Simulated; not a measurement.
# CrSe2: parallel and opposed starts

Does CrSe2 prefer parallel or opposed moments?

Program: an electronic-structure code. Level of theory: PBE with U = 3.5 eV on Cr d; plane-wave spin-polarised DFT, collinear, default PAW files, self-consistent single point. Results are calculated unless marked as measured.

## Step 1: The starting structure

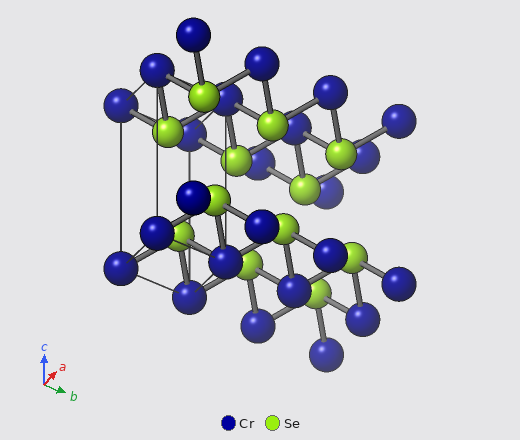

The starting structure, seen from a free direction (chromium blue, selenium green). 2×3×1 cells are drawn. Bonds to atoms that aren't drawn are left out. Some periodic images of atoms are drawn too.

## Step 2: Start 1: ferro +

The first start has every moment pointing the same way.

Contents of input.yaml:

```yaml
crystal:
  lattice:
    - [3.5280658036, 0.0, 0.0]
    - [-1.7640329018, 3.0553946121, 0.0]
    - [0.0, 0.0, 5.7730268628]
  atoms:
    - { symbol: Cr, position: [0.0, 0.0, 0.0], spin: 3.0 }
    - { symbol: Se, position: [0.66666667, 0.33333333, 0.75285101] }
    - { symbol: Se, position: [0.33333333, 0.66666667, 0.24714899] }
magnetization:
  spin_polarized: true
kpoints:
  mp_grid: { grid: [8, 8, 4] }
hamiltonian:
  xc: pbe
  hubbard: { sites: [{ species: Cr, l: d, u_eff: 3.5 }] }
scf:
  occupations: { method: fermi_dirac, width: 0.02 }
  lower_state_search: "off"
checkpoint:
  write: ground.run
  compress: false
  write_wavefunctions: false
  write_every: 100000
```

Run with:

```sh
dft run input.yaml --threads 2 --pin off --max-ram 5120MiB --backend cpu --events-out ev --progress --plain --runs-dir out
```

Numbers of over 12 decimals in the logs are rounded to 6 here.

What it wrote:

```text
Cr: projections on atomic orbitals take those of the free atom [Ne] 3s2 3p6 3d5 4s1, of charge +0.00 (hamiltonian.pseudopotentials.projection_atoms); the dataset's partial waves leave at most 7.0e-7 of an orbital's norm unspanned inside its sphere
Se: projections on atomic orbitals take those of the free atom [Ar] 3d10 4s2 4p4, of charge +0.00 (hamiltonian.pseudopotentials.projection_atoms); the dataset's partial waves leave at most 2.3e-6 of an orbital's norm unspanned inside its sphere
Engine: dft, x86_64-unknown-linux-gnu
Pseudopotentials: kind: paw
Pseudopotential: Cr, paw, valence charge 14, recommended cutoff 420 eV (normal), Cr.paw
Pseudopotential: Se, paw, valence charge 16, recommended cutoff 420 eV (normal), Se.paw
Functional definition: PBE
  parameter kappa = 0.804
  parameter beta = 0.066725
  exchange = pbe_x(kappa = kappa, mu = beta*pi^2/3)
  correlation = pbe_c(beta = beta)
Crystal: 3 atoms, lattice volume = 62.231 Å³
Basis set: ecut = 420 eV, 1213 PW (Γ)
Bands: 30, of which v1, the nominal top of the filled ones, is band 23 counted from 1 (22 counted from 0)
Symmetry: 12 space group operations
Space group: P-3m1 (ITA 164), of the structure as read, at distance tolerance 4.0e-5 Å
Magnetic group: BNS 164.85 (UNI 1315), of the structure as read, at distance tolerance 4.0e-5 Å
k-points: 35 of 256
Non-local potential: Cr, projectors of the file, l = 0: 3, l = 1: 2, l = 2: 3, l = 3: 1
Non-local potential: Se, projectors of the file, l = 0: 2, l = 1: 2, l = 2: 3, l = 3: 1
PAW form: soft (Blöchl's): semilocal exchange-correlation on the pseudo side does not see the compensation charge
PAW one-centre angular grid: Cr, 590 points (default); XC on 64 Gauss nodes
PAW one-centre angular grid: Se, 590 points (default); XC on 64 Gauss nodes
Initial density: superposition of atomic densities (chi_scale 0.1, normalization cell, long waves kept (reshape's long-wave potential 0.06 eV rms))
Starting moments: Σ|m| = 3 μB on 1 of 3 sites
Initial wavefunctions: pseudopotential atomic-orbital guess
Functional: x = pbe(κ = 0.804, μ = 0.219515), c = pbe(β = 0.066725)
SCF iter   1: F=—  HF=-14314.768494 eV  |F-HF|=—  |Δ(HF+E_count)|=         —  Δρ=3.67e-2 (↑3.09e-2 ↓3.67e-2)  dr2=2.00e0  dr2_m=4.42e-1  M=2.635 μB ∫|m|=3.869 μB  β_m=0.30  ethr=3.10e-3  ⟨swp⟩=5.5  Hψ=7805  notcnv=0
preconditioner: auto → Resta (q_TF=auto, 2.594 Å⁻¹)  ε∞=5.3  [insulator: Δε(μ)=0.111 eV  Ē_g=9.592 eV  σ=0.020 eV  W_gap=0.79  n_scr=22 (ndim 8)  ℏωp=20.0 eV  f_vac=0.020  D(μ)=0.45/eV (n_scr^D=2)  ε∞_Penn≈5.3]
spin=Collinear: Resta preconditioning applied to the charge; magnetization (m = ρ↑ − ρ↓) channel mixes plain (no charge-response kernel on spin).
SCF iter   2: F=—  HF=-14314.749513 eV  |F-HF|=—  |Δ(HF+E_count)|=   1.90e-2  Δρ=2.85e-2 (↑2.22e-2 ↓2.85e-2)  dr2=9.24e-1  dr2_m=2.50e-1  M=2.631 μB ∫|m|=3.921 μB  β_m=0.30  ethr=3.10e-3  ⟨swp⟩=2.0  Hψ=3015  notcnv=0  defer=140
Mixer restart at iter 2: flushing history
spin-set hold released at iteration 2 (the charge has settled, or the pull on large starting moments outlasts its swing): the magnetisation degrees of freedom join the quasi-Newton model from the next iteration; the mixer history was flushed
SCF iter   3: F=—  HF=-14314.780217 eV  |F-HF|=—  |Δ(HF+E_count)|=   3.07e-2  Δρ=2.14e-2 (↑1.73e-2 ↓2.14e-2)  dr2=4.56e-1  dr2_m=1.50e-1  M=2.626 μB ∫|m|=3.973 μB  β_m=0.65  ethr=2.01e-3  ⟨swp⟩=2.0  Hψ=2315  notcnv=0  defer=141
SCF iter   4: F=—  HF=-14314.890011 eV  |F-HF|=—  |Δ(HF+E_count)|=   1.10e-1  Δρ=3.52e-3 (↑3.52e-3 ↓2.08e-3)  dr2=2.17e-2  dr2_m=1.13e-3  M=2.567 μB ∫|m|=4.085 μB  β_m=0.69  ethr=9.91e-4  ⟨swp⟩=2.3  Hψ=2930  notcnv=0  defer=141
SCF iter   5: F=—  HF=-14314.892991 eV  |F-HF|=—  |Δ(HF+E_count)|=   2.98e-3  Δρ=4.48e-3 (↑4.48e-3 ↓1.66e-3)  dr2=2.59e-2  dr2_m=1.37e-3  M=2.594 μB ∫|m|=4.106 μB  β_m=0.69  ethr=4.73e-5  ⟨swp⟩=2.8  Hψ=3558  notcnv=0  defer=141
SCF iter   6: F=—  HF=-14314.890186 eV  |F-HF|=—  |Δ(HF+E_count)|=   2.81e-3  Δρ=7.49e-4 (↑7.49e-4 ↓4.13e-4)  dr2=6.04e-4  dr2_m=1.02e-4  M=2.577 μB ∫|m|=4.084 μB  β_m=0.78  ethr=4.73e-5  ⟨swp⟩=2.4  Hψ=2738  notcnv=0  defer=141
SCF iter   7: F=—  HF=-14314.890581 eV  |F-HF|=—  |Δ(HF+E_count)|=   3.96e-4  Δρ=2.79e-4 (↑2.12e-4 ↓2.79e-4)  dr2=9.83e-5  dr2_m=2.11e-5  M=2.579 μB ∫|m|=4.078 μB  β_m=0.83  ethr=1.31e-6  ⟨swp⟩=2.0  Hψ=3785  notcnv=0  defer=141
SCF iter   8: F=—  HF=-14314.890690 eV  |F-HF|=—  |Δ(HF+E_count)|=   1.09e-4  Δρ=2.83e-4 (↑2.83e-4 ↓4.73e-5)  dr2=5.30e-5  dr2_m=1.34e-5  M=2.578 μB ∫|m|=4.069 μB  β_m=0.91  ethr=2.14e-7  ⟨swp⟩=2.0  Hψ=3632  notcnv=0  defer=141
SCF iter   9: F=—  HF=-14314.890701 eV  |F-HF|=—  |Δ(HF+E_count)|=   1.06e-5  Δρ=1.30e-4 (↑1.30e-4 ↓2.08e-5)  dr2=1.46e-5  dr2_m=1.86e-6  M=2.579 μB ∫|m|=4.066 μB  β_m=0.96  ethr=1.15e-7  ⟨swp⟩=2.0  Hψ=2305  notcnv=0  defer=141
SCF iter  10: F=—  HF=-14314.890700 eV  |F-HF|=—  |Δ(HF+E_count)|=   7.17e-7  Δρ=1.25e-5 (↑6.63e-6 ↓1.25e-5)  dr2=2.27e-7  dr2_m=1.82e-8  M=2.579 μB ∫|m|=4.066 μB  β_m=0.98  ethr=3.17e-8  ⟨swp⟩=2.0  Hψ=2491  notcnv=0  defer=141
iter 11 met the thresholds in force, and the SCF goes on: an eigenvalue changes by 1.62 meV, over its tolerance of 0.50 meV (output.eigenvalues, Limitations)
SCF iter  11: F=-14314.890700 eV  HF=-14314.890700 eV  |F-HF|=6.10e-8  |Δ(HF+E_count)|=   1.06e-7  Δρ=8.12e-6 (↑8.12e-6 ↓1.56e-6)  dr2=8.07e-8  dr2_m=6.96e-9  M=2.579 μB ∫|m|=4.065 μB  β_m=0.99  ethr=2.17e-10  ⟨swp⟩=2.5  Hψ=4090  notcnv=0
iter 12 met the thresholds in force, and the SCF goes on: an eigenvalue changes by 0.82 meV, over its tolerance of 0.50 meV (output.eigenvalues, Limitations)
SCF iter  12: F=-14314.890700 eV  HF=-14314.890700 eV  |F-HF|=1.66e-8  |Δ(HF+E_count)|=   1.44e-9  Δρ=4.01e-6 (↑4.01e-6 ↓7.78e-7)  dr2=1.92e-8  dr2_m=1.66e-9  M=2.579 μB ∫|m|=4.065 μB  β_m=1.00  ethr=1.75e-10  ⟨swp⟩=1.0  Hψ=4346  notcnv=0
Mixer restart at iter 12: flushing history
SCF iter  13: F=-14314.890699 eV  HF=-14314.890700 eV  |F-HF|=7.11e-7  |Δ(HF+E_count)|=   9.55e-8  Δρ=2.00e-5 (↑2.00e-5 ↓8.46e-6)  dr2=7.49e-7  dr2_m=2.25e-8  M=2.580 μB ∫|m|=4.065 μB  β_m=1.00  ethr=4.17e-11  ⟨swp⟩=2.4  Hψ=3612  notcnv=0  defer=141  κ⁻¹=1.0e0(r=1)
SCF iter  14: F=-14314.890700 eV  HF=-14314.890700 eV  |F-HF|=2.46e-10  |Δ(HF+E_count)|=   9.67e-8  Δρ=6.43e-7 (↑6.43e-7 ↓1.08e-7)  dr2=5.43e-10  dr2_m=5.63e-11  M=2.579 μB ∫|m|=4.065 μB  ethr=4.17e-11  ⟨swp⟩=1.0  Hψ=5959  notcnv=0
SCF 1 converged in 14 iterations: F = -14314.890700 eV  dr2 = 5.43e-10
  greatest PAW one-centre occupation: 1.000 electrons in one spin orbital (limit 2), on the Cr atom at site 0 (counted from 0), in its partial waves of l = 0
SCF converged after 14 iterations
an eigenvalue changed by more than its tolerance at an iteration that met the thresholds in force, so the SCF went on 2 times, its first undamped step at iteration 12: the last check found none over its tolerance
Magnetization: 2.5795 μB (24.2897 up, 21.7103 down)
Absolute magnetization: 4.0305 μB (∫|ρ↑−ρ↓|, with the PAW one-centre terms)
Spin contamination: 0.4676 ħ² per cell (⟨S²⟩ above its minimum at these occupations)
Per-site moments (μB) at R_I (Å): [(2.966924, 1.025860), (-0.256105, 1.025860), (-0.256105, 1.025860)]
Free energy (F): -14314.890700 eV
Harris-Foulkes:  -14314.890700 eV  (|F-HF|=2.46e-10)
Internal energy: -14314.889357 eV  (E = F + TS)
E sigma→0 (E₀):  -14314.890028 eV
Entropy (-TS):   -0.001343 eV (-0.448 meV/atom)
Fermi energy:    9.340451 eV
--- Per-component energies (eV) ---
  E_band       = -984.195848
  E_kinetic    = 579.579092
  E_local      = -6645.187812  (includes V_loc(G=0)·N_el)
  E_nonlocal   = -1108.140641
  E_hartree    = 3186.638600
  E_xc         = -347.401686
  E_vxc        = -373.520138  (∫ρ·V_xc dr)
  E_hubbard    = 2.052053  (on-site DFT+U / exact-exchange correction)
  E_vhub       = -4.391274  (the Hubbard potential's part of the band-sum identity)
  E_paw        = -5020.810538  (= ΣΔE_a)
  E_vpaw       = 194.187869  (= ΣTr[D̂ρ^β])
  E_aug_tail   = -0.000833  (compensation charges beyond the density's cutoff)
  E_ewald      = -4961.617592
  E_smearing   = -0.001343  (= −TS)
  E_closure    = -0.000000  (closes the sum)
  Σ components = -14314.890700   (vs F -14314.890700, Δ=0.00e0)
Occupation matrices written to <dir>
```

Elapsed: 1.8 s, on 2 threads of AMD EPYC 9R45, shared host; peak memory 0.48 GiB.

Reading the cycles: dr2 is the Hartree energy of the density residual (eV), the measure of convergence; HF is the Harris–Foulkes estimate of the energy, which meets the free energy F at convergence.

Site moment by atom:

| atom | site moment (μB) |
| --- | --- |
| Cr1 | 2.97 |
| Se2 | -0.26 |
| Se3 | -0.26 |

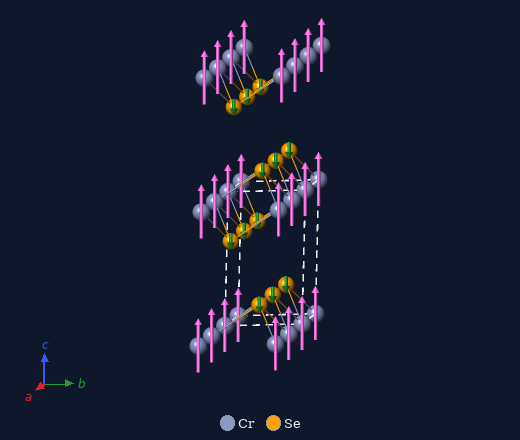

Site moment as arrows, the longest 2.97 μB. Up and down stand for the sign. Arrows give size and sign along the axis of quantisation, drawn up and down the page. Each arrow also spans its atom, so small moments look longer than they are. The two directions have two colours. Bonds to atoms that aren't drawn are left out. 3×1×2 cells are drawn. Some periodic images of atoms are drawn too.

The run ends ferromagnetic, with moments up to 2.97 μB.

## Step 3: Order 2, typed as antiferro q=(0,1/2,1/2) +−

Wavevectors q are in fractions of the reciprocal vectors of the first cell as typed.

Opposed moments come next.

The cell is doubled to 6 atoms to hold this order.

input.yaml, the sections that differ from step 2:

```yaml
crystal:
  lattice:
    - [3.5280658036, 0.0, 0.0]
    - [-3.5280658036, 6.1107892242, 0.0]
    - [-1.7640329018, 3.0553946121, 5.7730268628]
  atoms:
    - { symbol: Cr, position: [0.0, 0.0, 0.0], spin: 3.0 }
    - { symbol: Cr, position: [0.0, 0.5, 0.0], spin: -3.0 }
    - { symbol: Se, position: [0.66666667, 0.79024116, 0.75285101] }
    - { symbol: Se, position: [0.66666667, 0.29024116, 0.75285101] }
    - { symbol: Se, position: [0.33333333, 0.20975884, 0.24714899] }
    - { symbol: Se, position: [0.33333333, 0.70975884, 0.24714899] }
kpoints:
  mp_grid: { grid: [8, 4, 8] }
output:
  write_density: true
  write_potential: true
  elf: true
  volumetric_format: npy
# magnetization, hamiltonian, scf, checkpoint: as in step 2
```

What it wrote:

```text
[...]
Crystal: 6 atoms, lattice volume = 124.462 Å³
Basis set: ecut = 420 eV, 2429 PW (Γ)
Bands: 59, of which v1, the nominal top of the filled ones, is band 46 counted from 1 (45 counted from 0)
Symmetry: 4 space group operations
[...]
k-points: 78 of 256
[...]
Starting moments: Σ|m| = 6 μB on 2 of 6 sites
Starting magnetic order: antiferromagnet; a translation exchanges its spin sublattices: spin-degenerate at every k-point
[...]
SCF iter   1: F=—  HF=-28629.347580 eV  |F-HF|=—  |Δ(HF+E_count)|=         —  Δρ=3.25e-2 (↑3.25e-2 ↓3.25e-2)  dr2=3.72e0  dr2_m=7.70e-1  M=0.000 μB ∫|m|=7.127 μB  β_m=0.30  ethr=3.10e-3  ⟨swp⟩=5.7  Hψ=15130  notcnv=0  defer=51
[...]
spin=Collinear: Kerker preconditioning applied to the charge; magnetization (m = ρ↑ − ρ↓) channel mixes plain (no charge-response kernel on spin).
SCF iter   2: F=—  HF=-28629.500185 eV  |F-HF|=—  |Δ(HF+E_count)|=   1.53e-1  Δρ=2.53e-2 (↑2.53e-2 ↓2.53e-2)  dr2=2.57e0  dr2_m=4.72e-1  M=0.000 μB ∫|m|=7.210 μB  β_m=0.30  ethr=3.10e-3  ⟨swp⟩=2.0  Hψ=5908  notcnv=0  defer=399
[...]
SCF iter  13: F=-28629.586326 eV  HF=-28629.586326 eV  |F-HF|=4.47e-10  |Δ(HF+E_count)|=   1.10e-7  Δρ=1.69e-6 (↑1.69e-6 ↓1.69e-6)  dr2=1.28e-8  dr2_m=1.17e-9  M=0.000 μB ∫|m|=7.095 μB  ethr=1.09e-10  ⟨swp⟩=7.7  Hψ=15213  notcnv=0
SCF 1 converged in 13 iterations: F = -28629.586326 eV  dr2 = 1.28e-8
[...]
SCF converged after 13 iterations
Magnetization: 0.0000 μB (46.0000 up, 46.0000 down)
Absolute magnetization: 7.0946 μB (∫|ρ↑−ρ↓|, with the PAW one-centre terms)
[...]
Per-site moments (μB) at R_I (Å): [(2.889058, 1.025860), (-2.889058, 1.025860), (0.043349, 1.025860), (-0.043349, 1.025860), (0.043349, 1.025860), (-0.043349, 1.025860)]
Free energy (F): -28629.586326 eV
[...]
Internal energy: -28629.581642 eV  (E = F + TS)
E sigma→0 (E₀):  -28629.583984 eV
Entropy (-TS):   -0.004684 eV (-0.781 meV/atom)
Fermi energy:    9.354660 eV
[...]
--- Band table (eV; the first three rows and the last of 156) ---
  k-point 0 ↑: bands = [... 42 lower, 8.5716, 8.7241, 10.3020, 10.3084, 10.4174, 11.7144, 12.0194, 12.5476, ... 9 higher]
  k-point 1 ↑: bands = [... 42 lower, 8.5674, 8.6497, 10.1010, 10.2673, 10.2735, 11.7676, 12.0461, 12.5432, ... 9 higher]
  k-point 2 ↑: bands = [... 42 lower, 8.4459, 8.5672, 9.3938, 10.1870, 10.1932, 11.8896, 12.0487, 12.5248, ... 9 higher]
  k-point 77 ↓: bands = [... 42 lower, 7.7331, 7.7548, 8.2629, 8.3376, 9.1364, 11.1594, 11.9247, 13.0435, ... 9 higher]
Occupation matrices written to <dir>
```

Run time: 6.5 s. Hardware: 2 threads; peak memory 1.1 GiB; 13 s of CPU time.

Site moment by atom:

| atom | site moment (μB) |
| --- | --- |
| Cr1 | 2.89 |
| Cr2 | -2.89 |
| Se3 | 0.04 |
| Se4 | -0.04 |
| Se5 | 0.04 |
| Se6 | -0.04 |

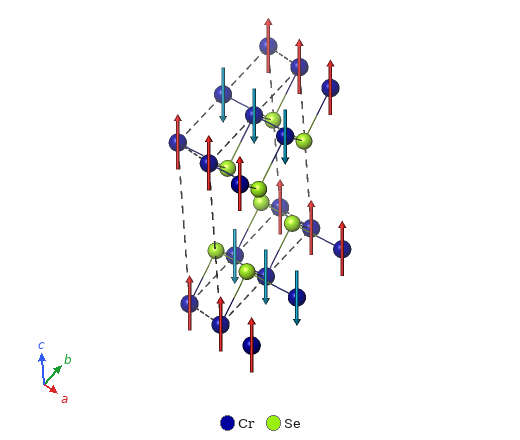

Site moment as arrows, the longest 2.89 μB. Up and down stand for the sign. Arrows give size and sign along the axis of quantisation, drawn up and down the page. The two directions have two colours. Bonds to atoms that aren't drawn are left out. 2×1×1 cells are drawn. Some periodic images of atoms are drawn too.

The run ends antiferromagnetic, with moments up to 2.89 μB, 32.5 meV an atom above the first run in free energy.

(Continued in part 2 of 2.)

[Logs and program files are shortened in this print: banners, set-up blocks, solver, clock and traceback lines can be left out without a mark of their own.]

[Logs are printed without paths, hosts, clocks, repeated set-up lines and the standing remarks that a program may print on its own settings, such as how far it seeks lower states.]

[Hosts, paths, dates, database ids (printed as entryN), source tags and the programs' standing remarks are cut or masked in the printed files.]

[Where a cell is said to come from a database of computed structures, the database is the Materials Project.]
